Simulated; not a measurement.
# Hf₃N₄: a changed input and its effect

System: Hf₃N₄ (R-3m, 7 atoms in the cell).
Method of the first run: DFT PBEsol, scalar-relativistic, plane waves, PAW, PAW set soft_1, no spin polarisation.

The structure derives from a Materials Project entry. Text and figures count atoms from 1; the logs count them from 0 in places.

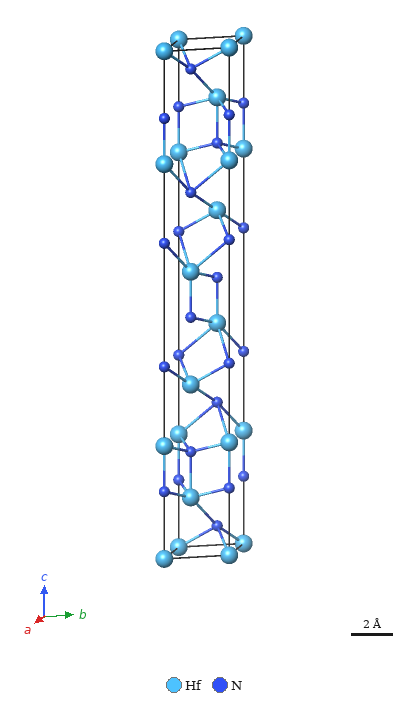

Fig. 1: The input geometry (ball-and-stick view of the cell 3 times as large as that of the calculation, set on its symmetry axes, seen slightly off an axis). An atom can appear more than once, as a periodic image.

**Input file, the first run**
```yaml
crystal:
  lattice:
    - [1.6754, 0.9672926409, 8.4545666667]
    - [-1.6754, 0.9672926409, 8.4545666667]
    - [0.0, -1.9345852821, 8.4545666666]
  atoms:
    - { symbol: Hf, position: [0.2222789518, 0.2222789518, 0.2222789518] }
    - { symbol: Hf, position: [0.7777210482, 0.7777210482, 0.7777210482] }
    - { symbol: Hf, position: [0.0, 0.0, 0.0] }
    - { symbol: "N", position: [0.6216788115, 0.6216788115, 0.6216788115] }
    - { symbol: "N", position: [0.8676081849, 0.8676081849, 0.8676081849] }
    - { symbol: "N", position: [0.1323918151, 0.1323918151, 0.1323918151] }
    - { symbol: "N", position: [0.3783211885, 0.3783211885, 0.3783211885] }
basis:
  ecutwfc: 520.0
kpoints:
  mp_grid: { grid: [9, 9, 9] }
hamiltonian:
  xc: pbesol
  pseudopotentials: { kind: paw, paw: { folder: soft_1 } }
scf:
  occupations: { method: gaussian, width: 0.05 }
output:
  forces: true
  stress: true
  eigenvalues: true
```

Command:
```bash
dft run input.yaml --threads 2 --pin off --max-ram 4096MiB --backend cpu --events-out ev --progress --plain --runs-dir out
```

Hardware: 2 threads of Arm Neoverse N1, 98 GiB of memory available, shared host.

**Output, shortened to warnings, some set-up lines, iterations and results (the first run)**
```
Warning: [file] the record states the generating functional pbe (its physics header spells it `PBE`), which answers neither for hamiltonian.xc's functional nor for the pbesol family's — results may be inconsistent (PPs are generated against a specific XC)
Warning: [file] the record states the generating functional pbe (its physics header spells it `PBE`), which answers neither for hamiltonian.xc's functional nor for the pbesol family's — results may be inconsistent (PPs are generated against a specific XC)
Basis set: ecut = 520 eV, 2245 PW (Γ), FFT grids on a1−a3, a2−a3, a3, exchange–correlation on 50×50×144 points (8 copies of the dense FFT grid, shifted against one another)
Symmetry: 12 space group operations
k-points: 85 of 729
Initial density: superposition of atomic densities (chi_scale 0.1, normalization cell, long waves kept (reshape's long-wave potential 0.25 eV rms))
[...]
SCF iter   1: F=—  HF=-48323.414480 eV  |F-HF|=—  |Δ(HF+E_count)|=         —  Δρ=8.43e-2  dr2=5.78e0  ethr=3.10e-3  ⟨swp⟩=5.8  Hψ=15326  notcnv=0  defer=36
SCF iter   2: F=—  HF=-48322.135756 eV  |F-HF|=—  |Δ(HF+E_count)|=    1.28e0  Δρ=3.99e-2  dr2=7.94e-1  ethr=3.10e-3  ⟨swp⟩=2.2  Hψ=9524  notcnv=0  defer=227
SCF iter   3: F=—  HF=-48321.986317 eV  |F-HF|=—  |Δ(HF+E_count)|=   1.49e-1  Δρ=1.80e-2  dr2=2.02e-1  ethr=8.11e-4  ⟨swp⟩=2.0  Hψ=5462  notcnv=0  defer=232
SCF iter   4: F=—  HF=-48321.953918 eV  |F-HF|=—  |Δ(HF+E_count)|=   3.24e-2  Δρ=3.09e-3  dr2=7.49e-3  ethr=2.06e-4  ⟨swp⟩=2.0  Hψ=8401  notcnv=0  defer=232
SCF iter   5: F=—  HF=-48321.945645 eV  |F-HF|=—  |Δ(HF+E_count)|=   8.27e-3  Δρ=2.62e-3  dr2=3.94e-3  ethr=7.65e-6  ⟨swp⟩=2.0  Hψ=9354  notcnv=0  defer=147
SCF iter   6: F=—  HF=-48321.946437 eV  |F-HF|=—  |Δ(HF+E_count)|=   7.92e-4  Δρ=6.40e-4  dr2=3.83e-4  ethr=4.02e-6  ⟨swp⟩=2.0  Hψ=7557  notcnv=0  defer=147
SCF iter   7: F=—  HF=-48321.946430 eV  |F-HF|=—  |Δ(HF+E_count)|=   6.97e-6  Δρ=4.08e-4  dr2=1.60e-4  ethr=3.91e-7  ⟨swp⟩=2.0  Hψ=7938  notcnv=0  defer=147
SCF iter   8: F=—  HF=-48321.946408 eV  |F-HF|=—  |Δ(HF+E_count)|=   2.22e-5  Δρ=1.33e-4  dr2=1.53e-5  ethr=1.64e-7  ⟨swp⟩=2.0  Hψ=7889  notcnv=0  defer=147
SCF iter   9: F=—  HF=-48321.946421 eV  |F-HF|=—  |Δ(HF+E_count)|=   1.29e-5  Δρ=5.84e-5  dr2=2.36e-6  ethr=1.56e-8  ⟨swp⟩=2.0  Hψ=9039  notcnv=0  defer=147
SCF iter  10: F=—  HF=-48321.946417 eV  |F-HF|=—  |Δ(HF+E_count)|=   3.60e-6  Δρ=2.20e-5  dr2=3.29e-7  ethr=2.41e-9  ⟨swp⟩=3.0  Hψ=9521  notcnv=0  defer=147
SCF iter  11: F=-48321.946417 eV  HF=-48321.946417 eV  |F-HF|=1.23e-8  |Δ(HF+E_count)|=   1.05e-7  Δρ=8.70e-6  dr2=7.16e-8  ethr=1.02e-10  ⟨swp⟩=8.9  Hψ=24429  notcnv=0
SCF 1 converged in 11 iterations: F = -48321.946417 eV  dr2 = 7.16e-8
SCF converged after 11 iterations
Free energy (F): -48321.946417 eV
Harris-Foulkes:  -48321.946417 eV  (|F-HF|=1.23e-8)
Internal energy: -48321.946417 eV  (E = F + TS)
E sigma→0 (E₀):  -48321.946417 eV
Fermi energy:    18.387917 eV
--- Per-component energies (eV) ---
  E_band       = 151.892783
  E_kinetic    = 1739.333869
  E_local      = -19375.956741  (includes V_loc(G=0)·N_el)
  E_nonlocal   = 349.322889
  E_hartree    = 9393.345000
  E_xc         = -1031.336187
  E_vxc        = -1066.519898  (∫ρ·V_xc dr)
  E_paw        = -23229.072302  (= ΣΔE_a)
  E_vpaw       = -280.969415  (= ΣTr[D̂ρ^β])
  E_aug_tail   = 0.000108  (compensation charges beyond the density's cutoff)
  E_ewald      = -16171.448617
  E_core_change = 3.865564  (= ΣΔE_core)
  E_smearing   = -0.000000  (= −TS)
  E_closure    = -0.000000  (closes the sum)
  Σ components = -48321.946417   (vs F -48321.946417, Δ=0.00e0)
--- Forces (eV/Å), atoms counted from 1 ---
  atom   1  Hf     0.00000000    -0.00000000     0.26907624
  atom   2  Hf     0.00000000     0.00000000    -0.26907624
  atom   3  Hf     0.00000000     0.00000000    -0.00000000
  atom   4  N      0.00000000     0.00000000    -0.00862920
  atom   5  N      0.00000000     0.00000000    -0.23614169
  atom   6  N      0.00000000    -0.00000000     0.23614169
  atom   7  N      0.00000000    -0.00000000     0.00862920
  max |Σ_I F_I| component: 1.04e-17 eV/Å
--- Stress (GPa, compression-positive) ---
        4.816194       0.000000       0.000000
        0.000000       4.816194       0.000000
        0.000000       0.000000      -2.273614
  P = ⅓ Tr σ = 2.4529 GPa (24.529 kbar)
```

For the second run the input was changed thus:
```diff
-    - [1.6754, 0.9672926409, 8.4545666667]
-    - [-1.6754, 0.9672926409, 8.4545666667]
-    - [0.0, -1.9345852821, 8.4545666666]
+    - [1.7262, 0.9966220345, 8.0387666667]
+    - [-1.7262, 0.9966220345, 8.0387666667]
+    - [0.0, -1.9932440695, 8.0387666666]
```

Predict how the results change.

With the same functional and potentials, the second run lies 13.4 meV per atom higher. The gap on the mesh goes from 1.00 to 1.10 eV. The pressure goes from 2.45 to −3.81 GPa. The largest force goes from 0.269 to 0.524 eV/Å. The volume per atom goes from 11.74 to 11.85 Å³. The number of SCF iterations is the same. The plane waves at Γ go from 2245 to 2225.

**Output, shortened to warnings, some set-up lines, iterations and results (the second run)**
```
Warning: [file] the record states the generating functional pbe (its physics header spells it `PBE`), which answers neither for hamiltonian.xc's functional nor for the pbesol family's — results may be inconsistent (PPs are generated against a specific XC)
Warning: [file] the record states the generating functional pbe (its physics header spells it `PBE`), which answers neither for hamiltonian.xc's functional nor for the pbesol family's — results may be inconsistent (PPs are generated against a specific XC)
Basis set: ecut = 520 eV, 2225 PW (Γ), FFT grids on a1−a3, a2−a3, a3, exchange–correlation on 54×54×128 points (8 copies of the dense FFT grid, shifted against one another)
Symmetry: 12 space group operations
k-points: 85 of 729
Initial density: superposition of atomic densities (chi_scale 0.1, normalization cell, long waves kept (reshape's long-wave potential 0.20 eV rms))
[...]
SCF iter   1: F=—  HF=-48323.157344 eV  |F-HF|=—  |Δ(HF+E_count)|=         —  Δρ=8.02e-2  dr2=5.41e0  ethr=3.10e-3  ⟨swp⟩=5.8  Hψ=15202  notcnv=0  defer=23
SCF iter   2: F=—  HF=-48322.015612 eV  |F-HF|=—  |Δ(HF+E_count)|=    1.14e0  Δρ=3.90e-2  dr2=7.26e-1  ethr=3.10e-3  ⟨swp⟩=2.2  Hψ=9471  notcnv=0  defer=275
SCF iter   3: F=—  HF=-48321.891123 eV  |F-HF|=—  |Δ(HF+E_count)|=   1.24e-1  Δρ=1.78e-2  dr2=1.99e-1  ethr=7.41e-4  ⟨swp⟩=2.0  Hψ=5455  notcnv=0  defer=285
SCF iter   4: F=—  HF=-48321.861217 eV  |F-HF|=—  |Δ(HF+E_count)|=   2.99e-2  Δρ=2.96e-3  dr2=7.33e-3  ethr=2.03e-4  ⟨swp⟩=2.0  Hψ=8239  notcnv=0  defer=285
SCF iter   5: F=—  HF=-48321.852203 eV  |F-HF|=—  |Δ(HF+E_count)|=   9.01e-3  Δρ=2.62e-3  dr2=4.19e-3  ethr=7.48e-6  ⟨swp⟩=2.1  Hψ=9267  notcnv=0  defer=200
SCF iter   6: F=—  HF=-48321.852918 eV  |F-HF|=—  |Δ(HF+E_count)|=   7.15e-4  Δρ=6.92e-4  dr2=4.32e-4  ethr=4.27e-6  ⟨swp⟩=2.0  Hψ=7267  notcnv=0  defer=200
SCF iter   7: F=—  HF=-48321.852931 eV  |F-HF|=—  |Δ(HF+E_count)|=   1.28e-5  Δρ=3.90e-4  dr2=1.50e-4  ethr=4.40e-7  ⟨swp⟩=2.0  Hψ=7896  notcnv=0  defer=200
SCF iter   8: F=—  HF=-48321.852910 eV  |F-HF|=—  |Δ(HF+E_count)|=   2.07e-5  Δρ=1.36e-4  dr2=1.73e-5  ethr=1.53e-7  ⟨swp⟩=2.0  Hψ=7889  notcnv=0  defer=200
SCF iter   9: F=—  HF=-48321.852923 eV  |F-HF|=—  |Δ(HF+E_count)|=   1.28e-5  Δρ=4.80e-5  dr2=1.62e-6  ethr=1.76e-8  ⟨swp⟩=2.0  Hψ=9009  notcnv=0  defer=200
SCF iter  10: F=—  HF=-48321.852920 eV  |F-HF|=—  |Δ(HF+E_count)|=   2.59e-6  Δρ=2.04e-5  dr2=2.47e-7  ethr=1.65e-9  ⟨swp⟩=3.0  Hψ=9795  notcnv=0  defer=200
SCF iter  11: F=-48321.852920 eV  HF=-48321.852920 eV  |F-HF|=7.36e-9  |Δ(HF+E_count)|=   7.80e-8  Δρ=8.13e-6  dr2=4.96e-8  ethr=1.02e-10  ⟨swp⟩=10.0  Hψ=23917  notcnv=0
SCF 1 converged in 11 iterations: F = -48321.852920 eV  dr2 = 4.96e-8
SCF converged after 11 iterations
Free energy (F): -48321.852920 eV
Harris-Foulkes:  -48321.852920 eV  (|F-HF|=7.36e-9)
Internal energy: -48321.852920 eV  (E = F + TS)
E sigma→0 (E₀):  -48321.852920 eV
Fermi energy:    18.251820 eV
--- Per-component energies (eV) ---
  E_band       = 131.395273
  E_kinetic    = 1733.564879
  E_local      = -19409.270674  (includes V_loc(G=0)·N_el)
  E_nonlocal   = 348.197100
  E_hartree    = 9400.103244
  E_xc         = -1029.729214
  E_vxc        = -1064.452309  (∫ρ·V_xc dr)
  E_paw        = -23226.982298  (= ΣΔE_a)
  E_vpaw       = -276.844734  (= ΣTr[D̂ρ^β])
  E_aug_tail   = 0.000063  (compensation charges beyond the density's cutoff)
  E_ewald      = -16141.601584
  E_core_change = 3.865564  (= ΣΔE_core)
  E_smearing   = -0.000000  (= −TS)
  E_closure    = -0.000000  (closes the sum)
  Σ components = -48321.852920   (vs F -48321.852920, Δ=0.00e0)
--- Forces (eV/Å), atoms counted from 1 ---
  atom   1  Hf     0.00000000     0.00000000    -0.32530068
  atom   2  Hf     0.00000000    -0.00000000     0.32530068
  atom   3  Hf     0.00000000     0.00000000     0.00000000
  atom   4  N      0.00000000    -0.00000000     0.00863722
  atom   5  N      0.00000000    -0.00000000     0.52418106
  atom   6  N      0.00000000     0.00000000    -0.52418106
  atom   7  N      0.00000000     0.00000000    -0.00863722
  max |Σ_I F_I| component: 8.67e-18 eV/Å
--- Stress (GPa, compression-positive) ---
       -8.093916       0.000000      -0.000000
        0.000000      -8.093916      -0.000000
       -0.000000      -0.000000       4.748336
  P = ⅓ Tr σ = -3.8132 GPa (-38.132 kbar)
```

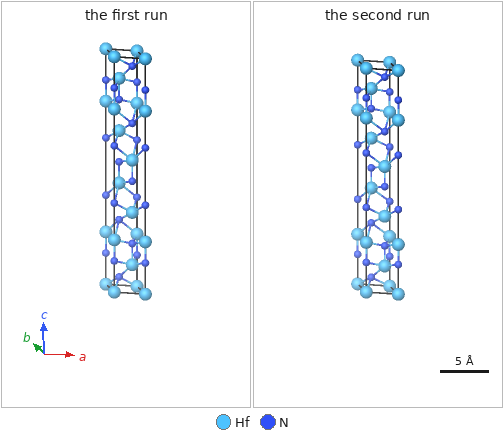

Fig. 2: The two input geometries at one scale (ball-and-stick view of the cell 3 times as large as that of the calculation, set on its symmetry axes, seen slightly off an axis). No atom moves by more than 0.005 Å relative to the cell. Cell: a = b 3.351 → 3.452 Å (+3.0 %), c 25.364 → 24.116 Å (−4.9 %). Volume +0.9 %. Among the contacts that change: Hf–N 2.280 → 2.168 Å, Hf–N 2.009 → 2.059 Å, Hf–N 2.246 → 2.269 Å, Hf–N 2.559 → 2.552 Å.

**The two runs side by side**

```tsv
quantity	the first run	the second run
outcome	converged	converged
free energy per atom (eV)	−6903.1352	−6903.1218
gap on the mesh (eV)	1.00	1.10
pressure (GPa)	2.45	−3.81
volume per atom (Å³)	11.74	11.85
largest force (eV/Å)	0.269	0.524
SCF iterations	11	11
irreducible k-points	85	85
plane waves at Γ	2245	2225
wall time (shared host)	38 s	37 s
```

For both runs: Warnings: the PAW datasets were made with another functional. Spin–orbit coupling is left out, which matters for Hf.
